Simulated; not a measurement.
**The substitutional impurity Na_Ca in CaO (Fm-3m) at charge 0**

Aim: the structure, spin and electronic states of Na_Ca in CaO (Fm-3m) with charge 0. The model is a cell of 54 host atoms with 1 Ca taken out and 1 Na put in.

Method: plane-wave PAW DFT, r2SCAN; relaxation and single points of a defect supercell.

### 1. The starting structure

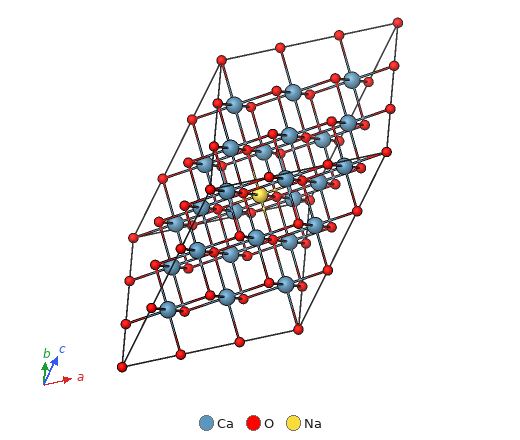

The cell as given, from a free direction (calcium blue, oxygen red, sodium yellow). Bonds to atoms that aren't drawn are left out. Some periodic images of atoms are drawn too.

The cell holds 54 atoms: 26 Ca, 27 O and 1 Na. Its edges and angles: a = 10.173 Å, b = 10.173 Å, c = 10.173 Å, α = 60.0°, β = 60.0°, γ = 60.0°. It derives from CaO (space group Fm-3m). Nearest the centre at fractional (0.667, 0.667, 0.333): Na51 at 0.00 Å, O28 at 2.40 Å, O44 at 2.40 Å, O32 at 2.40 Å, O34 at 2.40 Å, O46 at 2.40 Å, O50 at 2.40 Å, Ca21 at 3.39 Å.

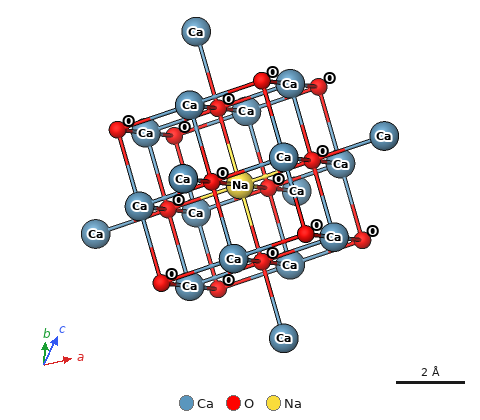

The atoms within 5 Å of the centre.

The host's dielectric constants go in as inputs: 3.85 for the electrons alone, 16.67 with the ions, computed on the host (DFPT, PBEsol, on the r2SCAN cell), and a cell off the functional's own equilibrium shifts the ionic part.

The cell's shortest repeat is 10.2 Å.

The run is spin-polarised, with the moment locked to 1 μB.

### 2. Relaxing the atoms, r2SCAN

Random displacements of about 0.05 Å break the site symmetry at the start, so that the relaxation can reach a distorted minimum if there is one. Forces are taken at one point at (¼, ¼, ¼). The electron count is odd, so at least one spin is unpaired; this run locks the moment at 1 μB.

Contents of q0_M1.relax/input.yaml:

```yaml
crystal:
  lattice:
    - [0.0, 7.19307716, 7.19307716]
    - [7.19307716, 0.0, 7.19307716]
    - [7.19307716, 7.19307716, 0.0]
  atoms:
    - { symbol: Ca, position: [0.0, 0.0, 0.0] }
    - { symbol: O, position: [0.16666667, 0.16666667, 0.16666667] }
    - { symbol: Ca, position: [0.0, 0.0, 0.33333333] }
    - { symbol: O, position: [0.16666667, 0.16666667, 0.5] }
    - { symbol: Ca, position: [0.0, 0.0, 0.66666667] }
    - { symbol: O, position: [0.16666667, 0.16666667, 0.83333333] }
    - { symbol: Ca, position: [0.0, 0.33333333, 0.0] }
    - { symbol: O, position: [0.16666667, 0.5, 0.16666667] }
    - { symbol: Ca, position: [0.0, 0.33333333, 0.33333333] }
    - { symbol: O, position: [0.16666667, 0.5, 0.5] }
    - { symbol: Ca, position: [0.0, 0.33333333, 0.66666667] }
    - { symbol: O, position: [0.16666667, 0.5, 0.83333333] }
    - { symbol: Ca, position: [0.0, 0.66666667, 0.0] }
    - { symbol: O, position: [0.16666667, 0.83333333, 0.16666667] }
    - { symbol: Ca, position: [0.0, 0.66666667, 0.33333333] }
    - { symbol: O, position: [0.16666667, 0.83333333, 0.5] }
    - { symbol: Ca, position: [0.0, 0.66666667, 0.66666667] }
    - { symbol: O, position: [0.16666667, 0.83333333, 0.83333333] }
    - { symbol: Ca, position: [0.33333333, 0.0, 0.0] }
    - { symbol: O, position: [0.5, 0.16666667, 0.16666667] }
    - { symbol: Ca, position: [0.33333333, 0.0, 0.33333333] }
    - { symbol: O, position: [0.5, 0.16666667, 0.5] }
    - { symbol: Ca, position: [0.33333333, 0.0, 0.66666667] }
    - { symbol: O, position: [0.5, 0.16666667, 0.83333333] }
    - { symbol: Ca, position: [0.33333333, 0.33333333, 0.0] }
    - { symbol: O, position: [0.5, 0.5, 0.16666667] }
    - { symbol: Ca, position: [0.33333333, 0.33333333, 0.33333333] }
    - { symbol: O, position: [0.5, 0.5, 0.5] }
    - { symbol: Ca, position: [0.33333333, 0.33333333, 0.66666667] }
    - { symbol: O, position: [0.5, 0.5, 0.83333333] }
    - { symbol: Ca, position: [0.33333333, 0.66666667, 0.0] }
    - { symbol: O, position: [0.5, 0.83333333, 0.16666667] }
    - { symbol: Ca, position: [0.33333333, 0.66666667, 0.33333333] }
    - { symbol: O, position: [0.5, 0.83333333, 0.5] }
    - { symbol: Ca, position: [0.33333333, 0.66666667, 0.66666667] }
    - { symbol: O, position: [0.5, 0.83333333, 0.83333333] }
    - { symbol: Ca, position: [0.66666667, 0.0, 0.0] }
    - { symbol: O, position: [0.83333333, 0.16666667, 0.16666667] }
    - { symbol: Ca, position: [0.66666667, 0.0, 0.33333333] }
    - { symbol: O, position: [0.83333333, 0.16666667, 0.5] }
    - { symbol: Ca, position: [0.66666667, 0.0, 0.66666667] }
    - { symbol: O, position: [0.83333333, 0.16666667, 0.83333333] }
    - { symbol: Ca, position: [0.66666667, 0.33333333, 0.0] }
    - { symbol: O, position: [0.83333333, 0.5, 0.16666667] }
    - { symbol: Ca, position: [0.66666667, 0.33333333, 0.33333333] }
    - { symbol: O, position: [0.83333333, 0.5, 0.5] }
    - { symbol: Ca, position: [0.66666667, 0.33333333, 0.66666667] }
    - { symbol: O, position: [0.83333333, 0.5, 0.83333333] }
    - { symbol: Ca, position: [0.66666667, 0.66666667, 0.0] }
    - { symbol: O, position: [0.83333333, 0.83333333, 0.16666667] }
    - { symbol: Na, position: [0.66666667, 0.66666667, 0.33333333] }
    - { symbol: O, position: [0.83333333, 0.83333333, 0.5] }
    - { symbol: Ca, position: [0.66666667, 0.66666667, 0.66666667] }
    - { symbol: O, position: [0.83333333, 0.83333333, 0.83333333] }
  host:
    repeats: [3, 3, 3]
    atoms:
      - { symbol: Ca, position: [0.0, 0.0, 0.0] }
      - { symbol: O, position: [0.5, 0.5, 0.5] }
basis:
  ecutwfc: 500
  xc_grid: 2
hamiltonian:
  xc: r2scan
  pseudopotentials: { kind: paw, paw: { folder: soft_1 } }
kpoints:
  mp_grid: { grid: [1, 1, 1], shift: [0.25, 0.25, 0.25] }
magnetization:
  spin_polarized: true
  initial_magnetization: 1
  spin_locking: { lock_magnetization: hard }
scf:
  occupations: { method: fixed }
  max_iter: 80
output:
  forces: true
  charged_corrections:
    epsilon: 3.85
    static_epsilon: 16.67
    defect_position: [0.666667, 0.666667, 0.333333]
relax:
  f_tol: 0.02
  max_steps: 80
  random_displacement: { amplitude: 0.05, seed: 2959 }
checkpoint:
  write: "../q0_M1.relax.run"
  compress: false
  write_wavefunctions: true
  write_every: 100000
```

Launch:

```sh
$ dft run input.yaml --threads 8 --pin off --max-ram 15073MiB --backend cpu --events-out ev --progress --plain --runs-dir out
```

Numbers of over 12 decimals in the logs are rounded to 6 here.

Log:

```text
[... repeated set-up lines and file paths are left out, and long positions are rounded to six places ...]
Warning: This run holds its total moment fixed (magnetization.spin_locking.lock_magnetization: hard) and mixes its density by anderson or broyden (scf.mixing.algorithm, typed or taken by auto). [...]
Engine: dft, aarch64-unknown-linux-gnu
Pseudopotentials: kind: paw
Pseudopotential: Ca, paw, valence charge 10, recommended cutoff 500 eV (meta_gga), soft_1/Ca.paw
Pseudopotential: O, paw, valence charge 6, recommended cutoff 500 eV (meta_gga), soft_1/O.paw
Pseudopotential: Na, paw, valence charge 9, recommended cutoff 500 eV (meta_gga), soft_1/Na.paw
Functional definition: r2SCAN
  parameter k0 = 0.174
  parameter k1 = 0.065
  parameter a1 = 4.9479
  exchange = r2scan_x(k0 = k0, k1 = k1, a1 = a1)
  correlation = r2scan_c
Crystal: 54 atoms, lattice volume = 744.345 Å³
Basis set: ecut = 500 eV, 18883 PW (Γ), exchange–correlation on 150×150×150 points (8 copies of the dense FFT grid, shifted against one another)
Bands: 270, of which v1, the nominal top of the filled ones, is band 216 counted from 1 (215 counted from 0)
Symmetry: 1 space group operations
k-points: 1
Non-local potential: Ca, projectors of the file, l = 0: 3, l = 1: 2, l = 2: 2
Non-local potential: O, projectors of the file, l = 0: 2, l = 1: 2, l = 2: 1
Non-local potential: Na, projectors of the file, l = 0: 3, l = 1: 2, l = 2: 1
PAW form: soft (Blöchl's): semilocal exchange-correlation on the pseudo side does not see the compensation charge
PAW frozen core: Ca, regenerated for the run's functional (the file was generated under x = pbe(κ = 0.804, μ = 0.219515), c = pbe(β = 0.066725))
PAW frozen core: O, regenerated for the run's functional (the file was generated under x = pbe(κ = 0.804, μ = 0.219515), c = pbe(β = 0.066725))
PAW frozen core: Na, regenerated for the run's functional (the file was generated under x = pbe(κ = 0.804, μ = 0.219515), c = pbe(β = 0.066725))
PAW one-centre angular grid: Ca, 302 points (default); XC on 160 Gauss nodes
PAW one-centre angular grid: O, 302 points (default); XC on 160 Gauss nodes
PAW one-centre angular grid: Na, 302 points (default); XC on 317 of its mesh's 2451 points in the sphere
Initial density: superposition of atomic densities (chi_scale 0.1, normalization cell, long waves kept (reshape's long-wave potential 0.08 eV rms))
Starting moments: Σ|m| = 1 μB on 54 of 54 sites
Initial wavefunctions: pseudopotential atomic-orbital guess
Functional: x = r2scan, c = r2scan; τ floored in thin density (d = 2e-4 eV/Å³)
SCF iter   1: F=—  HF=-64306.138515 eV  |F-HF|=—  |Δ(HF+E_count)|=         —  Δρ=4.62e-2 (↑4.29e-2 ↓4.62e-2)  dr2=5.13e1  dr2_τ=3.11e-1  dr2_m=1.85e-1  M=1.000 μB ∫|m|=1.059 μB  β_m=1.20  ethr=3.10e-3  ⟨swp⟩=5.0  Hψ=1658  notcnv=0  defer=108
preconditioner: auto → Resta (q_TF=auto, 2.491 Å⁻¹)  ε∞=3.1  [insulator: Δε(μ)=0.047 eV  Ē_g=18.402 eV  n_scr=180 (ndim 8)  ℏωp=26.4 eV  f_vac=0.000  ε∞_Penn≈3.1]
spin=Collinear: Resta preconditioning applied to the charge; magnetization (m = ρ↑ − ρ↓) channel mixes plain (no charge-response kernel on spin).
SCF iter   2: F=—  HF=-64300.505513 eV  |F-HF|=—  |Δ(HF+E_count)|=    5.63e0  Δρ=1.93e-2 (↑1.93e-2 ↓1.93e-2)  dr2=1.11e1  dr2_τ=2.16e-1  dr2_m=2.00e-2  M=1.000 μB ∫|m|=1.161 μB  β_m=1.20  ethr=3.10e-3  ⟨swp⟩=8.0  Hψ=2155  notcnv=0  defer=105  κ⁻¹=1.0e0(r=1)
SCF iter   3: F=—  HF=-64300.254614 eV  |F-HF|=—  |Δ(HF+E_count)|=   2.51e-1  Δρ=1.30e-2 (↑1.19e-2 ↓1.30e-2)  dr2=4.92e0  dr2_τ=5.33e-2  dr2_m=3.66e-2  M=1.000 μB ∫|m|=1.209 μB  β_m=1.20  ethr=2.58e-3  ⟨swp⟩=3.0  Hψ=962  notcnv=0  defer=101  κ⁻¹=4.1e-2(r=2)
SCF iter   4: F=—  HF=-64301.291307 eV  |F-HF|=—  |Δ(HF+E_count)|=    1.04e0  Δρ=1.41e-2 (↑6.28e-3 ↓1.41e-2)  dr2=2.38e0  dr2_τ=5.85e-2  dr2_m=3.04e-1  M=1.000 μB ∫|m|=1.311 μB  β_m=1.20  ethr=1.14e-3  ⟨swp⟩=2.5  Hψ=827  notcnv=0  defer=103  κ⁻¹=3.7e-2(r=3)
SCF iter   5: F=—  HF=-64301.470506 eV  |F-HF|=—  |Δ(HF+E_count)|=   1.79e-1  Δρ=8.93e-3 (↑4.81e-3 ↓8.93e-3)  dr2=1.24e0  dr2_τ=1.92e-2  dr2_m=8.34e-2  M=1.000 μB ∫|m|=1.287 μB  β_m=1.20  ethr=5.53e-4  ⟨swp⟩=3.0  Hψ=750  notcnv=0  defer=103  κ⁻¹=5.9e-3(r=4)
SCF iter   6: F=—  HF=-64301.592086 eV  |F-HF|=—  |Δ(HF+E_count)|=   1.22e-1  Δρ=6.44e-3 (↑2.71e-3 ↓6.44e-3)  dr2=4.79e-1  dr2_τ=1.00e-2  dr2_m=6.49e-2  M=1.000 μB ∫|m|=1.256 μB  β_m=1.20  ethr=2.88e-4  ⟨swp⟩=4.0  Hψ=617  notcnv=0  defer=104  κ⁻¹=2.0e-3(r=5)
SCF iter   7: F=—  HF=-64301.595861 eV  |F-HF|=—  |Δ(HF+E_count)|=   3.77e-3  Δρ=3.28e-3 (↑2.05e-3 ↓3.28e-3)  dr2=1.55e-1  dr2_τ=2.83e-3  dr2_m=1.12e-2  M=1.000 μB ∫|m|=1.243 μB  β_m=1.20  ethr=1.11e-4  ⟨swp⟩=2.0  Hψ=638  notcnv=0  defer=105  κ⁻¹=1.4e-3(r=6)
SCF iter   8: F=—  HF=-64301.604192 eV  |F-HF|=—  |Δ(HF+E_count)|=   8.33e-3  Δρ=1.29e-3 (↑1.29e-3 ↓1.28e-3)  dr2=2.74e-2  dr2_τ=6.65e-4  dr2_m=9.26e-4  M=1.000 μB ∫|m|=1.242 μB  β_m=1.20  ethr=3.59e-5  ⟨swp⟩=4.0  Hψ=618  notcnv=0  defer=105  κ⁻¹=5.3e-4(r=7)
SCF iter   9: F=—  HF=-64301.612050 eV  |F-HF|=—  |Δ(HF+E_count)|=   7.86e-3  Δρ=9.05e-4 (↑6.33e-4 ↓9.05e-4)  dr2=9.55e-3  dr2_τ=1.96e-4  dr2_m=5.85e-4  M=1.000 μB ∫|m|=1.241 μB  β_m=1.20  ethr=6.36e-6  ⟨swp⟩=3.0  Hψ=628  notcnv=0  defer=105  κ⁻¹=1.4e-4(r=8)
[...]
SCF 1 converged in 20 iterations: F = -64301.617256 eV  dr2 = 1.04e-7
  greatest PAW one-centre occupation: 1.002 electrons in one spin orbital (limit 2), on the Na atom at site 50 (counted from 0), in its partial waves of l = 0
relax step   1: F+E_penalty+E_count = -64301.61725616 eV  Δ(F+E_penalty+E_count) = +0.000e0 eV  max|allowed force component| = 8.707e-1 eV/Å  Δτ_max = 0.0000 Å  (20 SCF iters, dr2 threshold 1.00e-5 eV, accepted)
[...]
relax step   2: F+E_penalty+E_count = -64301.81802101 eV  Δ(F+E_penalty+E_count) = -2.008e-1 eV  max|allowed force component| = 7.532e-1 eV/Å  Δτ_max = 0.1372 Å  (17 SCF iters, dr2 threshold 4.74e-5 eV, accepted)
relax step   3: F+E_penalty+E_count = -64302.40111515 eV  Δ(F+E_penalty+E_count) = -5.831e-1 eV  max|allowed force component| = 5.866e-2 eV/Å  Δτ_max = 0.0897 Å  (9 SCF iters, dr2 threshold 3.55e-5 eV, accepted)
[...]
relax step   4: F+E_penalty+E_count = -64302.40321821 eV  Δ(F+E_penalty+E_count) = -2.103e-3 eV  max|allowed force component| = 1.888e-2 eV/Å  Δτ_max = 0.0062 Å  (16 SCF iters, accepted)
NSCF: frozen V_eff on 1 k-points
the band table was solved once a step of the walk had ended and its energy, with any forces and stress, was formed, with the checks that follow a solve (2447 applications of the Hamiltonian). They found nothing against the state; [...]
iter 1 solved again at ethr=2.77e-12 eV; its pass at ethr=3.10e-3 eV (dr2=1.19e-8 eV) is discarded
SCF iter   1: F=—  HF=-64302.403218 eV  |F-HF|=—  |Δ(HF+E_count)|=         —  Δρ=8.03e-7 (↑7.69e-7 ↓8.03e-7)  dr2=1.20e-8  dr2_τ=1.68e-10  dr2_m=1.66e-10  M=1.000 μB ∫|m|=1.258 μB  β_m=1.20  ethr=2.77e-12  ⟨swp⟩=3.0  Hψ=1949  notcnv=0
SCF iter   2: F=-64302.403218 eV  HF=-64302.403218 eV  |F-HF|=1.97e-9  |Δ(HF+E_count)|=   2.14e-9  Δρ=5.98e-7 (↑5.55e-7 ↓5.98e-7)  dr2=6.57e-9  dr2_τ=8.88e-11  dr2_m=4.90e-11  M=1.000 μB ∫|m|=1.258 μB  ethr=2.77e-12  ⟨swp⟩=2.0  Hψ=919  notcnv=0
SCF 5 converged in 2 iterations: F = -64302.403218 eV  dr2 = 6.57e-9
NSCF: frozen V_eff on 1 k-points
the band table was solved once a step of the walk had ended and its energy, with any forces and stress, was formed, with the checks that follow a solve (1720 applications of the Hamiltonian). They found nothing against the state; [...]
SCF converged after 2 iterations
Stability not checked: this state was not tested for a lower state beside it, because the mixer in use, unlike msr1, does not test its closes by its own steps (another_mixer; see scf.mixing.algorithm and scf.lower_state_search)
Magnetization: 1.0000 μB (216.0000 up, 215.0000 down)
Absolute magnetization: 1.2592 μB (∫|ρ↑−ρ↓|, with the PAW one-centre terms)
Spin contamination: 0.0018 ħ² per cell (⟨S²⟩ above its minimum at these occupations)
Per-site moments (μB) at R_I (Å): [(-0.00147245, 0.954923), (0.030396, 0.986950), (-0.00113458, 0.986950), [... 51 left out ...]
Free energy (F): -64302.403218 eV
Harris-Foulkes:  -64302.403218 eV  (|F-HF|=1.97e-9)
Internal energy: -64302.403218 eV  (E = F + TS)
E sigma→0 (E₀):  -64302.403218 eV
Fermi energy:    7.166759 (↑ 7.128173, ↓ 7.166759) eV
--- Per-component energies (eV) ---
  E_band       = -3182.981164
  E_kinetic    = 11375.689838
  E_local      = -24788.030784  (includes V_loc(G=0)·N_el)
  E_nonlocal   = 4006.388316
  E_hartree    = 8227.130505
  E_xc         = -5309.564119
  E_vxc        = -7565.021618  (∫ρ·V_xc dr)
  E_paw        = -27392.503030  (= ΣΔE_a)
  E_vpaw       = -3133.171978  (= ΣTr[D̂ρ^β])
  E_aug_tail   = 0.007296  (compensation charges beyond the density's cutoff)
  E_vtau       = 466.896792  (kinetic-family band-sum trace: ∫τ·v_τ [+ j·A + Jᵃ·Aᵃ] dr)
  E_ewald      = -30414.895259
  E_core_change = -6.625982  (= ΣΔE_core)
  E_smearing   = -0.000000  (= −TS)
  E_closure    = -0.000000  (closes the sum)
  Σ components = -64302.403218   (vs F -64302.403218, Δ=0.00e0)
--- Forces (eV/Å), atoms counted from 1 ---
  atom   1  Ca    -0.00343698    -0.00031004     0.00801921
  atom   2  O      0.00201615    -0.00478351     0.01124569
  [... 25 atoms left out ...]
  atom  28  O      0.00875537    -0.01612099    -0.00220027
  [... 3 atoms left out ...]
  atom  32  O      0.00136389    -0.00474652     0.00054673
  atom  33  Ca     0.01046676     0.00972143     0.00161185
  atom  34  O      0.00208155    -0.00504086     0.00584822
  atom  35  Ca     0.00033277    -0.00065527    -0.01467884
  [... 8 atoms left out ...]
  atom  44  O      0.00397462    -0.00222936     0.00522470
  atom  45  Ca    -0.00176116     0.01688379    -0.00524830
  atom  46  O     -0.00708623    -0.01834967    -0.00348529
  [... 3 atoms left out ...]
  atom  50  O      0.00319563    -0.00334681     0.00146965
  atom  51  Na    -0.00284270     0.00570294     0.00139916
  [... 3 atoms left out ...]
  max |Σ_I F_I| component: 3.69e-2 eV/Å
--- Band table (eV) ---
  k-point 0 ↑: bands = ["-44.0312", "-31.8073", "-31.7807", "-31.7553", [... 262 left out ...] "15.6734", "15.7028", "15.7030", "15.7100"]
  k-point 0 ↓: bands = ["-44.0316", "-31.8092", "-31.7825", "-31.7571", [... 262 left out ...] "15.6814", "15.7099", "15.7102", "15.7124"]
--- Relaxed structure (4 steps of the walk, 4 accepted, 0 SCFs on fresh bases) ---
  F+E_penalty+E_count = -64302.40321821 eV   max|allowed force component| = 1.888e-2 eV/Å
  atoms:
    - { symbol: Ca, position: [0.000722, -0.000154, -0.000311] }
    - { symbol: O, position: [0.167243, 0.166340, 0.166698] }
    [... 25 atoms left out ...]
    - { symbol: O, position: [0.495140, 0.493627, 0.505425] }
    [... 3 atoms left out ...]
    - { symbol: O, position: [0.495232, 0.838412, 0.160879] }
    - { symbol: Ca, position: [0.337055, 0.666615, 0.332602] }
    - { symbol: O, position: [0.495113, 0.838640, 0.505553] }
    - { symbol: Ca, position: [0.337320, 0.666520, 0.663094] }
    [... 8 atoms left out ...]
    - { symbol: O, position: [0.839512, 0.493979, 0.160656] }
    - { symbol: Ca, position: [0.667304, 0.336349, 0.332702] }
    - { symbol: O, position: [0.839612, 0.494285, 0.505555] }
    [... 3 atoms left out ...]
    - { symbol: O, position: [0.839903, 0.838834, 0.160781] }
    - { symbol: Na, position: [0.667024, 0.666634, 0.332983] }
    [... 3 atoms left out ...]
```

Wall time 3.7 min (8 threads of Arm Neoverse N1, shared host); peak memory 3.3 GiB.

Relaxation path:

| step | energy less that of the first step (eV) | largest force component (eV/Å) |
| --- | --- | --- |
| 1 | 0.0000 | 0.8707 |
| 2 | -0.2008 | 0.7532 |
| 3 | -0.7839 | 0.0587 |
| 4 | -0.7860 | 0.0189 |

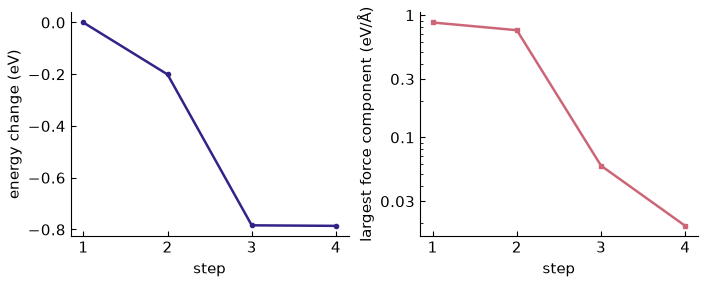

Energy and largest force along the relaxation.

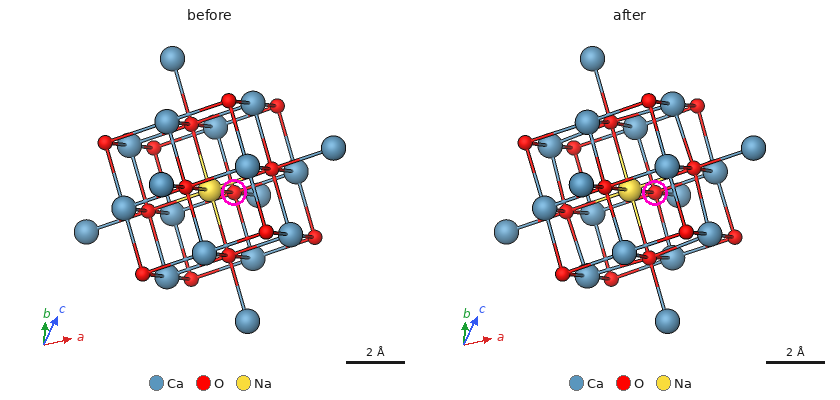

Before and after: the atoms that start within 5 Å of the centre. O50, which moves most, is ringed if it is among them.

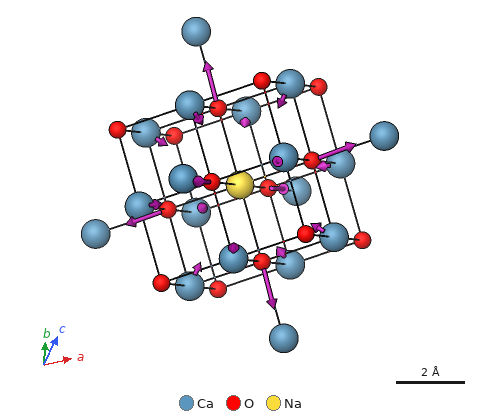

Displacements in the relaxation from the typed sites near the centre, exaggerated, the mean shift taken out; the longest in the cell stands for 0.08 Å.

The atoms that moved most (Å, from the sites as typed, ahead of the random displacement, the mean shift of all atoms taken out):

| atom | dx | dy | dz | length |
| --- | --- | --- | --- | --- |
| O50 | 0.001 | 0.002 | 0.084 | 0.084 |
| O28 | -0.003 | 0.001 | -0.084 | 0.084 |
| O44 | -0.083 | -0.002 | -0.002 | 0.083 |
| O46 | 0.003 | 0.082 | 0.001 | 0.082 |
| O34 | 0.082 | 0.002 | 0.000 | 0.082 |
| O32 | -0.001 | -0.079 | -0.001 | 0.079 |
| Ca35 | -0.023 | 0.000 | 0.025 | 0.034 |
| Ca9 | 0.024 | -0.023 | -0.001 | 0.033 |

The largest force component ends at 0.0189 eV/Å, within the tolerance of 0.02 eV/Å. The energy fell by 0.79 eV, counted from the randomly displaced start.

Neighbours of Na51 at the end:

```
atom  distance (Å)
 O32         2.474
 O34         2.479
 O28         2.481
 O44         2.481
 O50         2.482
 O46         2.483
Ca35         3.356
Ca37         3.358
Ca33         3.359
Ca21         3.359
Ca45         3.360
Ca13         3.360
 Ca9         3.360
Ca53         3.361
Ca15         3.361
Ca39         3.361
```

[end of part 1 of 2]

[Logs are printed without paths, hosts, clocks, repeated set-up lines and the standing remarks that a program may print on its own settings, such as how far it seeks lower states.]

[Hosts, paths, dates, database ids (printed as entryN), source tags and the programs' standing remarks are cut or masked in the printed files.]

[A defect's name tells the site on which it was built; relaxed atoms can leave that site.]

[For some hosts the program warned that the k-mesh of the response run may be too coarse for force constants and the static dielectric constant; such warnings are not shown here.]
